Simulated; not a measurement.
Ti (P6_3/mmc), space group P6_3/mmc: resistivity against temperature.

Computed with an electronic-structure code: DFT PBE, scalar-relativistic, plane waves, PAW. Run with cutoff 420 eV, 6×6×4 k-mesh, Methfessel-Paxton occupations, smearing width 0.2 eV, 12×12×8 scattering mesh, electron occupations off, 2×2×1 q-mesh. The q mesh has one point along an axis, so branches along it are rough. The resistivity is not converged: the component that moves most changes by 28 % between the two finest meshes at 300 K.

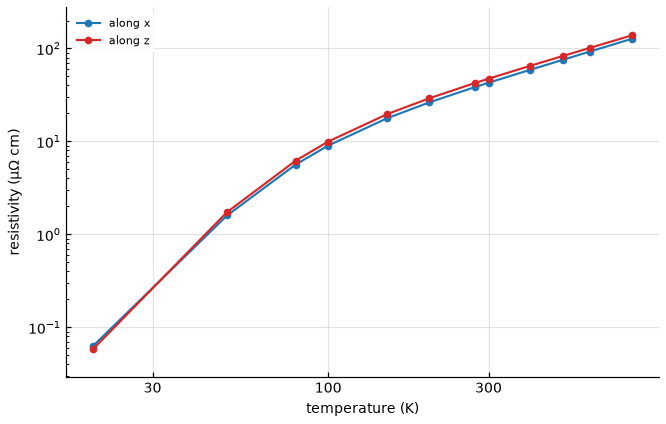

Resistivity against temperature.

Read off the main features.

The resistivity is 42.8 μΩ cm at 300 K (along x), going as T^1.1 above 200 K; 47.3 μΩ cm at 300 K (along z), going as T^1.1 above 200 K. Above the Debye range the phonon population grows as T, and so does the scattering: the resistivity is close to linear in T.

Phonon-limited, linearised Boltzmann equation on a 12x12x8 mesh. The resistivity by temperature; values in μΩ cm:

| temperature (K) | along x | along z |
| --- | --- | --- |
| 20 | 0.0637 | 0.0589 |
| 50 | 1.60 | 1.74 |
| 80 | 5.65 | 6.22 |
| 100 | 9.04 | 9.98 |
| 150 | 17.8 | 19.7 |
| 200 | 26.3 | 29.2 |
| 273 | 38.4 | 42.5 |
| 300 | 42.8 | 47.3 |
| 400 | 59.1 | 65.2 |
| 500 | 75.7 | 83.2 |
| 600 | 92.5 | 101 |
| 800 | 127 | 138 |

The run (DFPT phonons and electron-phonon coupling, PBE, Ti, 2 atoms, k-mesh 6×6×4, cutoff 420 eV, q-mesh 2×2×1, dense mesh 12×12×8) took 84 s on 4 threads of Intel Xeon Platinum 8375C at 2.90GHz (Ice Lake), shared host.

[Hosts, paths, dates, database ids (printed as entryN), source tags and the programs' standing remarks are cut or masked in the printed files.]
